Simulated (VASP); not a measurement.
# How k-mesh and smearing change a VASP run on Cr3B4, part 5 of 5

A convergence test on Cr3B4: the k-mesh and smearing. The series runs use PBEsol. The start is a cell from a database of measured crystal structures.

VASP 6.6.1; PBEsol, spin-polarised from a ferromagnetic start; plane waves and PAW (Cr_pv, B).

So far. Step 20 (Smearing: ISMEAR = 2, SIGMA = 0.5): Against the run before the energy at zero width moves by -0.17 meV an atom and the pressure by -0.07 GPa, after 22 cycles in 42 s. The entropy term T·S comes to 2.58 meV an atom in size.

### Step 21. Smearing: ISMEAR = -5

Contents of INCAR:

```
SYSTEM = Cr3B4
PREC = Accurate
ENCUT = 420
EDIFF = 1E-06
NELM = 100
ISMEAR = -5
SIGMA = 0.05
LREAL = .FALSE.
ALGO = Normal
GGA = PS
NBANDS = 40
ISPIN = 2
MAGMOM = 3 3 3 0 0 0 0
LASPH = .TRUE.
LMAXMIX = 4
LORBIT = 11
LWAVE = .FALSE.
LCHARG = .FALSE.
KPAR = 8
ISIF = 2
```

Contents of POSCAR:

```
Cr3B4
1.0
   -2.9520000000      0.0000000000      0.0000000000
    0.0000000000      2.9860000000      0.0000000000
    1.4760000000     -1.4930000000     -6.5100000000
Cr B
3 4
Direct
    0.8139000000      0.8139000000      0.6278000000
    0.1861000000      0.1861000000      0.3722000000
    0.5000000000      0.0000000000      0.0000000000
    0.6393000000      0.6393000000      0.2786000000
    0.3607000000      0.3607000000      0.7214000000
    0.0649000000      0.5649000000      0.1298000000
    0.9351000000      0.4351000000      0.8702000000
```

Contents of KPOINTS:

```
Automatic mesh
0
Gamma
9 9 9
0 0 0
```

The projector-augmented-wave data sets are Cr_pv and B (PBE family, release 64).

The run is started by

```console
mpirun -np 8 vasp_std
```

The log of the run:

```text
[... set-up lines as in an earlier step ...]
 entering main loop
       N       E                     dE             d eps       ncg     rms          rms(c)
DAV:   1     0.473945916066E+03    0.47395E+03   -0.22053E+04 20272   0.118E+03
DAV:   2    -0.461187196615E+02   -0.52006E+03   -0.49150E+03 20304   0.395E+02
DAV:   3    -0.741807275849E+02   -0.28062E+02   -0.27261E+02 23136   0.102E+02
DAV:   4    -0.746870393394E+02   -0.50631E+00   -0.50400E+00 23456   0.129E+01
[...]
DAV:  18    -0.622960077253E+02   -0.41709E-04   -0.29056E-05 25240   0.349E-02    0.110E-02
DAV:  19    -0.622960183901E+02   -0.10665E-04   -0.81491E-06 21512   0.167E-02    0.476E-03
DAV:  20    -0.622960192688E+02   -0.87878E-06   -0.87491E-07 12168   0.604E-03
   1 F= -.62296019E+02 E0= -.62296019E+02  d E =0.000000E+00  mag=     0.0006
 -----------------------------------------------------------------------------
|                                                                             |
|           W    W    AA    RRRRR   N    N  II  N    N   GGGG   !!!           |
|           W    W   A  A   R    R  NN   N  II  NN   N  G    G  !!!           |
|           W    W  A    A  R    R  N N  N  II  N N  N  G       !!!           |
|           W WW W  AAAAAA  RRRRR   N  N N  II  N  N N  G  GGG   !            |
|           WW  WW  A    A  R   R   N   NN  II  N   NN  G    G                |
|           W    W  A    A  R    R  N    N  II  N    N   GGGG   !!!           |
|                                                                             |
|     Tetrahedron method does not include variations of the Fermi             |
|     occupations, so forces and stress will be inaccurate. We suggest        |
|     using a different smearing scheme ISMEAR = 1 or 2 for metals in         |
|     relaxations.                                                            |
|                                                                             |
 -----------------------------------------------------------------------------
```

Elapsed: 42 s, on 8 MPI ranks of Intel Xeon 6975P-C (Granite Rapids), shared host; peak memory 3.3 GiB; 4.4 min of CPU time.

Parts of OUTCAR (step 21):

```text
  Total       -4.9625391     -7.5234726     -3.8575046     -0.0000000      0.0000000      0.0000000
  in kB     -138.5566520   -210.0592356   -107.7035171     -0.0000000      0.0000000      0.0000000
  external PRESSURE =    -152.1064682 kB  Pullay stress =       0.0000000 kB

 POSITION                                       TOTAL-FORCE (eV/Angst)
 -----------------------------------------------------------------------------------
     -1.47600      1.49300     -4.08698         0.000000     -0.000000     -0.251419
     -0.00000      0.00000     -2.42302        -0.000000      0.000000      0.251419
     -1.47600      0.00000      0.00000         0.000000      0.000000      0.000000
     -1.47600      1.49300     -1.81369         0.000000      0.000000     -0.177090
      0.00000      0.00000     -4.69631        -0.000000      0.000000      0.177090
      0.00000      1.49300     -0.84500         0.000000      0.000000     -0.745140
     -1.47600      0.00000     -5.66500         0.000000      0.000000      0.745140
 -----------------------------------------------------------------------------------
    total drift:                                0.000000      0.000000     -0.000000

  FREE ENERGIE OF THE ION-ELECTRON SYSTEM (eV)
  ---------------------------------------------------
  free  energy   TOTEN  =       -62.2960192688 eV

  energy  without entropy=      -62.2960192688  energy(sigma->0) =      -62.29601927

 magnetization (x)
# of ion       s       p       d       tot
------------------------------------------
    1        0.000  -0.000   0.000   0.000
    2        0.000  -0.000   0.000   0.000
    3        0.000   0.000   0.001   0.001
    4       -0.000  -0.000   0.000  -0.000
    5       -0.000  -0.000   0.000  -0.000
    6       -0.000  -0.000   0.000  -0.000
    7       -0.000  -0.000   0.000  -0.000
--------------------------------------------------
tot         -0.000  -0.000   0.001   0.001

[... 2 parts as in an earlier step ...]

[... 1 further part left out ...]
[key lines of the parts left out:]
E-fermi :  10.5556
```

With tetrahedra the forces and stress of a metal are not exact derivatives of the energy.

Against the first of the series the energy at zero width moves by -0.09 meV an atom and the pressure by -0.06 GPa, after 20 cycles in 42 s.

### Step 22. The smearing series as a table

This step: convergence of PBEsol results with the smearing; plane waves and PAW (VASP 6.6.1).

No new run; the numbers come from the runs before.

One cell and one 9×9×9 mesh. Free energy against width, by row:

```tsv
Gaussian width σ (eV)	free energy less that at the narrowest width (meV/atom)
0.01	0
0.05	-0.44
0.1	-1.92
0.2	-7.46
0.5	-46.1
```

Differences are taken from the run with ISMEAR = 0, SIGMA = 0.01. Results of the series, by row:

```tsv
setting	status	energy less the reference (meV/atom)	pressure (GPa)	largest force difference (meV/Å)	moment (μB)	SCF cycles	wall time (s)
ISMEAR = 0, SIGMA = 0.01	converged	0	-15.15	0	0.3602	17	33
ISMEAR = 0, SIGMA = 0.05	converged	0.03331	-15.17	7.032	0.205	21	40
ISMEAR = 0, SIGMA = 0.1	converged	-0.01889	-15.16	6.498	-1.00e-4	22	42
ISMEAR = 0, SIGMA = 0.2	converged	-0.1599	-14.99	7.907	0	21	40
ISMEAR = 0, SIGMA = 0.5	converged	-0.007659	-13.83	29.55	0	22	44
ISMEAR = 2, SIGMA = 0.01	converged	-0.00161	-15.15	4.948	0.3663	17	33
ISMEAR = 2, SIGMA = 0.05	converged	0.006499	-15.18	3.362	0.3185	19	37
ISMEAR = 2, SIGMA = 0.1	converged	0.02606	-15.18	7.309	0.2581	20	39
ISMEAR = 2, SIGMA = 0.2	converged	-0.1069	-15.21	8.236	-2.00e-4	21	39
ISMEAR = 2, SIGMA = 0.5	converged	-0.2813	-15.28	26.01	0	22	42
ISMEAR = -5	converged	-0.08651	-15.21	19.01	6.00e-4	20	42
```

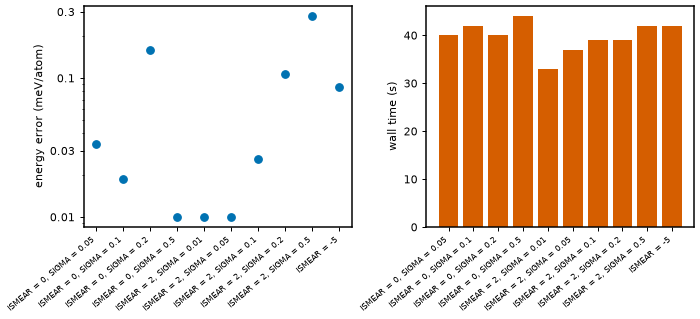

The energy error in size, against the reference run (errors under 0.01 are drawn at 0.01), and the wall time by setting.

### Step 23. Results

| Property | Result |
| --- | --- |
| k-mesh from which the energy stays within 10 meV/atom of the reference | 4 4 4 |
| k-mesh from which the energy stays within 1 meV/atom of the reference | 9 9 9 |
| k-mesh from which the pressure stays within 0.2 GPa of the reference | 5 5 5 |
| spread of the pressure over the k-mesh | 2.80 GPa |
| spread of the energy over the k-mesh | 112 meV/atom |
| spread of the pressure over the smearing | 1.45 GPa |
| spread of the energy over the smearing | 0.315 meV/atom |

What this shows: From 9 9 9 on, the energy stays within 1 meV an atom of the reference, at 30 % of its time. The pressure holds within 0.2 GPa from 5 5 5 on. The energy swings above and below the reference, since the sum over k-points is not variational. A metal's Fermi surface slows this convergence. The usual rule keeps the entropy term T·S under 1 meV an atom, which holds up to a width of 0.05 eV for Gaussian and 0.2 eV for second-order Methfessel-Paxton. That rule is made for Methfessel-Paxton; with the other schemes the zero-width estimate is the energy to use. Farthest in energy from the narrowest smearing lies ISMEAR = 2, SIGMA = 0.5 (-0.3 meV an atom, -0.13 GPa, 26.0 meV/Å in forces). On a fixed mesh a narrow width is not the exact answer for a metal: it samples the Fermi surface more noisily. Differences are taken from the run with 14 14 14, which is itself not the exact limit. The runs at 2 2 2; 3 3 3 are over 30 meV an atom or 2 GPa off and describe the material poorly.

[Lines on the potential files, build, host, timing and source positions are cut from VASP's logs without a mark.]

[Logs are printed without paths, hosts, clocks, repeated set-up lines and the standing remarks that a program may print on its own settings, such as how far it seeks lower states.]

[Hosts, paths, dates, database ids (printed as entryN), source tags and the programs' standing remarks are cut or masked in the printed files.]

[A measured line is paired with the nearest computed mode of its activity, which favours agreement.]

[In band tables of VASP the shares of atoms and orbitals are scaled to a sum of 1 inside the atoms' spheres.]
